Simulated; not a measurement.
# S_i (8-fold void) in MgS (Fm-3m), charge −1, part 2 of 2

How does the lattice of MgS (Fm-3m) respond to S_i (8-fold void) at charge −1, and which states lie at the filling edge? The model is a cell of 54 host atoms with 1 S put in.

Plane-wave PAW DFT, PBEsol; relaxation and single points of a defect supercell at fixed charge in a uniform background.

So far: The starting structure; Relaxation, PBEsol.

## (3) Single point

Level of this step: plane-wave PAW DFT, PBEsol; single point of a charged defect supercell on the structure relaxed with PBEsol.

The relaxed structure is kept and the sampling changed to a 2×2×2 shifted mesh. This run also reports how far each state near the gap is spread, and the spin density at the nuclei.

The sampling is now a 2×2×2 shifted mesh.

The input, qm1_M1.point/input.yaml:

```yaml
crystal:
  checkpoint: "../qm1_M1.relax.run"
  host: checkpoint
total_charge: -1
basis:
  ecutwfc: 420
  xc_grid: 2
hamiltonian:
  xc: pbesol
kpoints:
  mp_grid: { grid: [2, 2, 2], shift: [0.5, 0.5, 0.5] }
magnetization:
  spin_polarized: true
  initial_magnetization: 1
  spin_locking: { lock_magnetization: hard }
scf:
  occupations: { method: fermi_dirac, width: 0.01 }
  max_iter: 60
output:
  forces: true
  eigenvalues: true
  charged_corrections:
    epsilon: 5.53
    static_epsilon: 14.81
    defect_position: [0.25, 0.25, 0.916667]
  eigenstates: { localisation: true }
  populations: true
  efg: {}
checkpoint:
  read: "../qm1_M1.relax.run"
  write: "../qm1_M1.point.run"
  compress: false
  write_wavefunctions: false
  write_every: 100000
```

Started as:

```sh
> dft run input.yaml --threads 4 --pin off --max-ram 7536MiB --backend cpu --events-out ev --progress --plain --runs-dir out
```

Numbers of over 12 decimals in the logs are rounded to 6 here.

Output:

```text
[...]
crystal.checkpoint: the structure is that of <dir>, a `relax` run, at its step 13: its result, under pbesol at a charge of -1 e; 55 atoms read, 0 with a starting moment; crystal.structure_sha256 for this input is
[...]
Crystal: 55 atoms, lattice volume = 939.229 Å³
Basis set: ecut = 420 eV, 18197 PW (Γ), exchange–correlation on 150×150×150 points (8 copies of the dense FFT grid, shifted against one another)
Bands: 275, of which v1, the nominal top of the filled ones, is band 220 counted from 1 (219 counted from 0)
Symmetry: 1 space group operations
[...]
k-points: 4 of 8 (time reversal used)
[...]
Stability of the state it starts from, as read at its close in the collinear treatment: not read negative (Ritz values of 1 − χ₀K, real part plus size of imaginary part, from 1.1 to 1.2, by its mixing steps under no symmetry); [...]
Starting moments: Σ|m| = 1 μB on 55 of 55 sites; this step starts from the density that it was given
[...]
SCF iter   9: F=-76469.977162 eV  HF=-76469.977162 eV  |F-HF|=2.10e-9  |Δ(HF+E_count)|=   1.43e-8  Δρ=2.95e-7 (↑2.95e-7 ↓2.43e-7)  dr2=4.57e-9  dr2_m=5.35e-11  M=1.000 μB ∫|m|=1.033 μB  ethr=2.28e-11  ⟨swp⟩=2.0  Hψ=5699  notcnv=0
SCF 1 converged in 9 iterations: F = -76469.977162 eV  dr2 = 4.57e-9
[...]
SCF converged after 9 iterations
[...]
Magnetization: 1.0000 μB (220.0000 up, 219.0000 down)
Absolute magnetization: 1.0321 μB (∫|ρ↑−ρ↓|, with the PAW one-centre terms)
[...]
Per-site moments (μB) at R_I (Å): [(0.00420119, 1.024913), (0.010402, 1.015254), (0.00384804, 1.015254), [... 52 left out ...]
Free energy (F): -76469.977162 eV
[...]
Internal energy: -76469.972464 eV  (E = F + TS)
E sigma→0 (E₀):  -76469.974813 eV
Entropy (-TS):   -0.004698 eV (-0.085 meV/atom)
Fermi energy:    9.794302 (↑ 9.798442, ↓ 8.761807) eV
[...]
--- Forces (eV/Å), atoms counted from 1 ---
  atom   1  Mg    -0.00094986     0.03833695    -0.03628229
  atom   2  S      0.04588110    -0.03374778     0.09535369
  [... 3 atoms left out ...]
  atom   6  S      0.07666588     0.07750021     0.08167541
  atom   7  Mg     0.02016429    -0.06901074    -0.07056948
  [... 4 atoms left out ...]
  atom  12  S      0.04965248     0.08956225    -0.03547125
  [... 6 atoms left out ...]
  atom  19  Mg    -0.04442127     0.00140074    -0.06003074
  [... 4 atoms left out ...]
  atom  24  S      0.56504562    -0.15278662    -0.15344490
  atom  25  Mg     0.08479531     0.03703472     0.03645860
  [... 3 atoms left out ...]
  atom  29  Mg    -0.04904019    -0.05922312     0.00480348
  atom  30  S     -0.01120850     0.00522101     0.01647993
  [... 24 atoms left out ...]
  atom  55  S     -0.58450850     0.16180925     0.15669652
  max |Σ_I F_I| component: 1.27e-6 eV/Å
--- PAW observables at the nuclei: V_zz in 10²¹ V/m², potentials from the cell's mean, atoms counted from 1 ---
  [... 2 lines on atoms farther from the defect left out ...]
  atom   2  S  V_zz =    -4.857256   η = 0.1272   by run symmetry: allowed
            electrostatic potential = -1633.994762 V   contact ρ = 19697.362257 e/Å³   contact ρ_s (e/Å³): all electrons +0.197367, valence +0.198145
  [... 6 lines on atoms farther from the defect left out ...]
  atom   6  S  V_zz =    -4.478459   η = 0.1157   by run symmetry: allowed
[...]
atom   7  Mg V_zz =    +0.132704   η = 0.5523   by run symmetry: allowed
[...]
atom  12  S  V_zz =    -4.861638   η = 0.1283   by run symmetry: allowed
[...]
atom  19  Mg V_zz =    -1.912895   η = 0.0180   by run symmetry: allowed
[...]
atom  24  S  V_zz =   +14.121197   η = 0.0589   by run symmetry: allowed
[...]
atom  25  Mg V_zz =    -2.345492   η = 0.0386   by run symmetry: allowed
[...]
atom  29  Mg V_zz =    -1.917373   η = 0.0181   by run symmetry: allowed
[...]
atom  30  S  V_zz =    +0.876618   η = 0.5617   by run symmetry: allowed
[...]
atom  55  S  V_zz =   +14.248025   η = 0.0600   by run symmetry: allowed
[...]
--- Charged-cell corrections in eV (Makov–Payne, q = -1.000 e, ε = 5.530 of the electrons, 14.810 with the ions) ---
[...]
E_corr1          = +0.383983  (monopole, q²α_M/2εL)
  F Makov-Payne    = n/a  (the rows are of the electrons' constant alone; dft place-levels tells what screens the charge)
[...]
--- Band table (eV; the first three rows and the last of 8) ---
[...]
[... further k-points left out ...]
--- Löwdin populations: 55 sites ---
  site symbol       q [e]    m [muB]
     0     Mg      8.5729     0.0095
     1      S      7.2728     0.0081
  [... 3 atoms left out ...]
     5      S      7.2828     0.0040
     6     Mg      8.5747     0.0122
  [... 4 atoms left out ...]
    11      S      7.2726     0.0081
  [... 6 atoms left out ...]
    18     Mg      8.5705     0.0116
  [... 4 atoms left out ...]
    23      S      6.8282     0.2578
    24     Mg      8.5672     0.0050
  [... 3 atoms left out ...]
    28     Mg      8.5705     0.0116
    29      S      7.2843    -0.0003
  [... 24 atoms left out ...]
    54      S      6.8258     0.2578
  spilling = 0.010248 (of n_electrons = 439.000000)
```

Wall time 3.1 min (4 threads of Arm Neoverse V1, shared host); peak memory 5 GiB; 12 min of CPU time.

Under PBEsol at a 2×2×2 shifted mesh the largest force component on this structure is 0.58 eV/Å, so it isn't at rest in these settings.

States next to the filling edge at the first k-point, on the run's own zero (eigenstates.tsv). The participation number counts the atoms that a state is spread over, of 55; bands count from 0.

```csv
spin,band,energy (eV),occupation,participation,largest share on,share
down,213,6.331,1.00,32.6,S42,0.05
down,214,6.413,1.00,31.5,S18,0.04
down,215,6.584,1.00,29.2,S2,0.06
down,216,6.800,1.00,11.2,S24,0.16
down,217,6.832,1.00,9.5,S55,0.24
down,218,7.069,1.00,6.7,S6,0.21
down,219,9.966,0.00,10.9,S55,0.20
down,220,10.265,0.00,32.6,Mg33,0.07
down,221,10.275,0.00,34.1,Mg31,0.05
down,222,10.306,0.00,42.0,Mg43,0.06
down,223,10.624,0.00,40.9,Mg15,0.07
up,214,6.401,1.00,31.5,S34,0.04
up,215,6.569,1.00,30.2,S2,0.06
up,216,6.749,1.00,9.9,S24,0.22
up,217,6.781,1.00,13.0,S55,0.15
up,218,7.009,1.00,6.7,S6,0.22
up,219,9.656,1.00,7.4,S55,0.25
up,220,10.238,0.00,34.8,Mg33,0.07
up,221,10.257,0.00,34.2,Mg27,0.05
up,222,10.266,0.00,47.3,Mg43,0.04
up,223,10.582,0.00,41.3,Mg15,0.07
up,224,10.636,0.00,38.0,Mg5,0.05
```

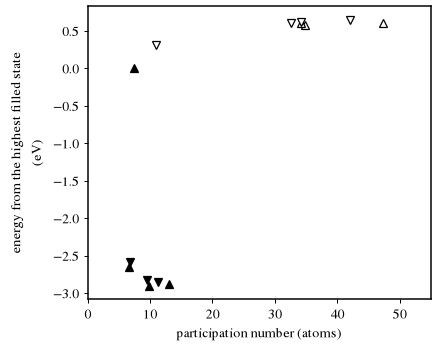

States next to the filling edge at the first k-point: energy against spread. Filled marks are occupied, open marks empty; triangles up and down are the spins.

Löwdin populations of the atoms near the centre, and their excess over far atoms of the same element, which can also hold differences between inequivalent host sites (the log counts sites from 0):

```
atom  distance from the centre (Å)  electrons  excess
 S55                          1.09      6.826  -0.458
 Mg7                          2.18      8.575   0.001
Mg29                          2.33      8.570  -0.003
Mg19                          2.33      8.570  -0.003
 S12                          2.39      7.273  -0.012
  S2                          2.39      7.273  -0.011
  S6                          2.39      7.283  -0.001
Mg25                          2.42      8.567  -0.006
```

The largest moments in the atoms' spheres: S24 0.15, S55 0.15, S12 0.01, S2 0.01, S54 0.01, S40 0.01 μB.

Isotropic hyperfine couplings from the contact spin densities (Fermi contact term with core polarisation, no dipolar part), the largest:

```csv
atom,isotope,distance from the centre (Å),contact spin density (e/Å³),A (MHz)
S24,33S,3.30,0.864,44.0
S55,33S,1.09,0.823,41.9
Mg15,25Mg,6.74,0.270,-11.0
S12,33S,2.39,0.200,10.2
S2,33S,2.39,0.197,10.0
Mg39,25Mg,6.68,0.243,-9.9
Mg53,25Mg,6.68,0.243,-9.9
Mg27,25Mg,5.63,0.240,-9.8
Mg31,25Mg,5.63,0.240,-9.7
S54,33S,5.53,0.190,9.7
```

From the caveats of place-levels on the PBEsol run of this state at a 2×2×2 shifted mesh, each cut to its opening words:

- charge −1 (1 μB): it parts from the run at its places by a charge that spreads by about 2.8 Å along one vector (1.6 Å or more is wide), by its potential at epsilon 5.53, taken [...]
- charge −1 (1 μB): a band-filling correction moves a carrier to the host's band edge, which changes its energy by -0.432 eV
- charge −1 (1 μB): its alignment with the host at atomic sites is doubtful: a part of the defect, S at [0.6175, 0.1222, 0.7892], stands 3.30 Å off the defect's place or the [...]
- charge −1 (1 μB): its alignment with the host at atomic sites is doubtful: the mean over the far sites moves by +0.1470 eV from their farther parts to their nearer, more than [...]
- charge −1 (1 μB): its displacements don't fall off away from the defect: farther atoms stand 0.056 Å off the host's places

## (4) Results

```yaml
charge: −1
total_moment: 1.00 μB, locked in the input
energy_gained_in_the_first_finished_relaxation_of_this_state_as_set_up: 6.34 eV, from the start as set up
largest_displacement_from_the_places_given_at_the_start: 1.09 Å
neighbours_of_s55: S 2.22, Mg 2.30, Mg 2.35, Mg 2.35, S 2.94, S 2.94 Å
states_at_the_filling_edge: filled in part
```

At charge −1 the cell relaxes by 6.34 eV from its start (a figure that depends in part on that start) in its first finished relaxation; after the last one (PBEsol) atoms stand up to 1.09 Å from the places given at the start. place-levels (PBEsol) holds charge −1 at 1 μB, and puts (0/−1) at 3.14 eV (with band filling) and (−1/−2) at 3.66 eV (with band filling) above the valence top, with a gap of 2.73 eV. The energy fell by 6.345 eV from the randomly displaced start; against the sites as typed, S55 ends farthest off, by 1.09 Å, once the mean shift is taken out. S55 ends 1.09 Å from where it was put, so the defect's name tells the start alone. Against a neutral run at the same places, place-levels reads the difference in charge as wide (2.83 Å where it is widest against the cell, wide from 1.55 Å); the carrier so read can be that of either run. Under PBEsol at a 2×2×2 shifted mesh, some levels at the filling edge are filled in part, under a smearing of 0.01 eV. Under PBEsol at a 2×2×2 shifted mesh, the place-levels run that reads this state adds a band-filling term of -0.43 eV, which it does where it finds carriers beyond a band edge of the host. Under PBEsol the spin or a carrier reads as spread out; as far as it is, those hyperfine couplings shrink as the cell grows and aren't those of a centre alone. What this leaves open: PBEsol makes the gap too small and tends to spread out bound carriers; force components of up to 0.58 eV/Å remain in a run at the final settings.

[Logs are printed without paths, hosts, clocks, repeated set-up lines and the standing remarks that a program may print on its own settings, such as how far it seeks lower states.]

[Hosts, paths, dates, database ids (printed as entryN), source tags and the programs' standing remarks are cut or masked in the printed files.]

[A defect's name tells the site on which it was built; relaxed atoms can leave that site.]

[For some hosts the program warned that the k-mesh of the response run may be too coarse for force constants and the static dielectric constant; such warnings are not shown here.]
